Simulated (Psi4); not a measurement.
# CH (SMILES [CH]) in Psi4

Wanted: a single-point energy of CH.

Program for the calculation: Psi4 1.11.

2 further runs of the same task are left out: 2 set aside as unsound or not needed.

**What is known from experiment.**

**Q: What was measured, and how?**

A: Both sources treat gas-phase CH. One fits rovibronic lines from laboratory and stellar spectra together [1]. The other records the C²Σ⁺–X²Π bands by pulsed cavity ring-down spectroscopy in a supersonic acetylene/argon slit-jet plasma, and fits them jointly with earlier lines [2]. Uncertainties on the fitted constants are one standard deviation. Values are for ¹²CH unless ¹³CH is named.

**Q: How long is the bond?**

A: In the X²Π ground state the equilibrium length is 1.1198 Å [1]. It is 1.1037 Å in A²Δ and 1.1637 Å in B²Σ⁻ [1]; the last appears to rest on two fitted levels, v = 0 and 1.

For C²Σ⁺ the sources disagree: 1.12777 Å [1] against 1.115798 ± 0.000017 Å [2]. The second is consistent with the equilibrium rotational constant of 14.5634 ± 0.0004 cm⁻¹ [2]. The first is the length that follows from the v = 0 constant, so it appears to be an r₀ value listed as r_e, and the shorter length is the one to compare with a computed minimum.

**Q: What are the rotational constants of the individual levels?**

A: For v = 0 they are 14.19225 ± 0.00006 cm⁻¹ in X²Π, 14.57906 ± 0.00006 cm⁻¹ in A²Δ and 12.6403 ± 0.0002 cm⁻¹ in B²Σ⁻ [1]. Ground-state ¹³CH has 14.1084 ± 0.0001 cm⁻¹ [1].

For C²Σ⁺, v = 0, the two fits give 14.25572 ± 0.00009 cm⁻¹ [1] and 14.25556 ± 0.00004 cm⁻¹ [2], the latter from a larger set of lines. The constant falls to 13.5144 ± 0.0003 cm⁻¹ in v = 1 and 12.6058 ± 0.0004 cm⁻¹ in v = 2 [2].

**Q: What are the vibrational frequencies?**

A: The ground-state fundamental lies at 2732.979 ± 0.001 cm⁻¹, and at 2725.167 ± 0.002 cm⁻¹ in ¹³CH [1]. The harmonic frequency of the ground state is 2860.92 cm⁻¹ [1]. Anharmonicity thus lowers the fundamental by 128 cm⁻¹, and a harmonic calculation is to be set against the higher figure.

The harmonic frequency is 2923.38 cm⁻¹ in A²Δ [1]. In C²Σ⁺ it is 2853.17 cm⁻¹ [1] or 2853.42 ± 0.03 cm⁻¹ [2].

**Q: What are the electronic and dissociation energies?**

A: Measured between potential minima, A²Δ lies 23148.74 cm⁻¹ above the ground state [1]. C²Σ⁺ lies 31809.64 cm⁻¹ [1] or 31809.54 ± 0.01 cm⁻¹ [2] above it. The C–X origin between the v = 0 levels is at 31791.6484 ± 0.0006 cm⁻¹ [2].

The spin-orbit constant for v = 0 is 28.143 ± 0.008 cm⁻¹ in ground-state ¹³CH and −1.102 ± 0.001 cm⁻¹ in A²Δ of ¹²CH [1].

The ground-state well depth D_e is 29374 ± 10 cm⁻¹, quoted from earlier work [1]. The dissociation energy from the lowest level, D₀, is given as 27960 ± 10 cm⁻¹ [1]. The two differ by the zero-point energy and do not appear to be independent determinations.

Sources

[1] "CH in stellar atmospheres: an extensive linelist" (2014, arXiv:1410.4005)
[2] "Cavity Ring-down UV spectroscopy of the C$^2\Sigma^+$-X$^2\Pi$ electronic transition of CH" (2019, arXiv:1905.00251)

The runs below aren't set against these values.

### Step 1. The system as given

CH: 2 atoms, total charge 0, spin state doublet. SMILES: `[CH]`. Geometry: relaxed at GFN2-xTB.

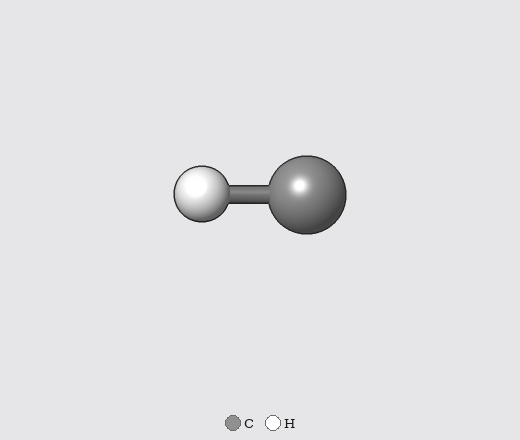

The structure, seen from a chosen angle (carbon grey, hydrogen white).

### Step 2. The input as written

Input file calc.py:

```python
import psi4

psi4.set_memory('1600 MB')
psi4.set_num_threads(1)
psi4.core.set_output_file('output.dat', False)

m = psi4.geometry("""
0 2
C      0.00000000     0.00000000     0.00000000
H      0.00000000     0.00000000     2.10579741
units au
""")

psi4.set_options({
    'basis': 'def2-QZVPP',
    'reference': 'uhf',
    'scf_type': 'pk',
    'freeze_core': True,
    'scf__maxiter': 100,
    'maxiter': 5,
})

result, w = psi4.energy("ccsd(t)", return_wfn=True)
print('E =', round(result, 9))
for k, v in sorted(psi4.core.scalar_variables().items()):
    print(f'{k:45s} {v:18.10f}')
```

The run is started by

```sh
$ python calc.py
```

output.dat:

```text
=> Loading Basis Set <=

    Name: DEF2-QZVPP
    Role: ORBITAL
    Keyword: BASIS

         ---------------------------------------------------------
                                   SCF
                              UHF Reference
                        1 Threads,   1525 MiB Core
         ---------------------------------------------------------

  ==> Geometry <==

    Molecular point group: c2v
    Full point group: C_inf_v

    Geometry (in Bohr), charge = 0, multiplicity = 2:

       Center              X                  Y                   Z               Mass
    ------------   -----------------  -----------------  -----------------  -----------------
         C            0.000000000000     0.000000000000    -0.163153743023    12.000000000000
         H            0.000000000000     0.000000000000     1.942643666977     1.007825032230

  Running in c2v symmetry.

  Rotational constants: A = ************  B =     14.60156  C =     14.60156 [cm^-1]
  Rotational constants: A = ************  B = 437743.85565  C = 437743.85565 [MHz]
  Nuclear repulsion =    2.849276939703330

  Charge       = 0
  Multiplicity = 2
  Electrons    = 7
  Nalpha       = 4
  Nbeta        = 3

  ==> Algorithm <==

  SCF Algorithm Type is PK.
  DIIS enabled.
[... 67 lines left out ...]
   @UHF iter   1:   -38.27113797593481   -8.05234e-01   2.60740e-03 DIIS/ADIIS
[... 3 lines left out ...]
   @UHF iter   5:   -38.28422229485435   -2.76257e-05   2.71321e-05 DIIS
[... 3 lines left out ...]
   @UHF iter   9:   -38.28422606157110   -6.97887e-09   2.72207e-07 DIIS
[... 3 lines left out ...]
  Energy and wave function converged.
[... 6 lines left out ...]
   @S   Expected:                5.000000000E-01
[... 41 lines left out ...]
    Nuclear Repulsion Energy =              2.8492769397033304
[... 26 lines left out ...]
 Dipole X            :          0.0000000            0.0000000            0.0000000
[... 111 lines left out ...]
	Frozen core energy     =    -33.30989602040394
[... 52 lines left out ...]
	Two-electron (AA) energy     =      1.29066469819940
[... 3 lines left out ...]
	Reference energy             =    -38.28422606190522
[... 8 lines left out ...]
    Nuclear Rep. energy (wfn)     =    2.849276939703330
    SCF energy          (wfn)     =  -38.284226061905258
    Reference energy    (file100) =  -38.284226061905215

    Input parameters:
    -----------------
    Wave function   =     CCSD_T
    Reference wfn   =     UHF
    Brueckner       =     No
    Memory (Mbytes) =     1600.0
    Maxiter         =      5
    R_Convergence   =     1.0e-07
    E_Convergence   =     1.0e-06
    Restart         =     Yes
    DIIS            =     Yes
    AO Basis        =     NONE
    ABCD            =     NEW
    Cache Level     =     2
    Cache Type      =     LRU
    Print Level     =     1
    Num. of threads =     1
    # Amps to Print =     10
    Print MP2 Amps? =     No
    Analyze T2 Amps =     No
    Print Pair Ener =     No
    Local CC        =     No
    SCS-MP2         =     False
    SCSN-MP2        =     False
    SCS-CCSD        =     False

MP2 correlation energy -0.1081056075848367
                Solving CC Amplitude Equations
                ------------------------------
  Iter             Energy              RMS        T1Diag      D1Diag    New D1Diag    D2Diag
  ----     ---------------------    ---------   ----------  ----------  ----------   --------
     0        -0.108105607584837    0.000e+00    0.000000    0.000000    0.000000    0.000000
     1        -0.122694726997675    4.960e-02    0.008758    0.000000    0.000000    0.000000
     2        -0.130117903849887    2.371e-02    0.014579    0.000000    0.000000    0.000000
     3        -0.130834991660159    8.174e-03    0.016695    0.000000    0.000000    0.000000
     4        -0.130928537736182    2.945e-03    0.016910    0.000000    0.000000    0.000000
     5        -0.130937375520395    1.263e-03    0.016828    0.000000    0.000000    0.000000

     ** Wave function not converged to 1.0e-07 **
```

Standard output:

```text
Traceback (most recent call last):
  File "calc.py", line 23, in <module>
    result, w = psi4.energy("ccsd(t)", return_wfn=True)
RuntimeError:
Fatal Error: Coupled Cluster wave function not converged.
```

Run time: 6.3 s. Hardware: 1 thread of Intel Xeon Platinum 8488C (Sapphire Rapids), shared host; peak memory 0.39 GiB.

### Step 3. Diagnosis

No converged result was reached.

The log says `Fatal Error: Coupled Cluster wave function not converged.`. What is wrong: the iteration cap is too low for convergence. To mend it: iteration cap at its default in place of 5.
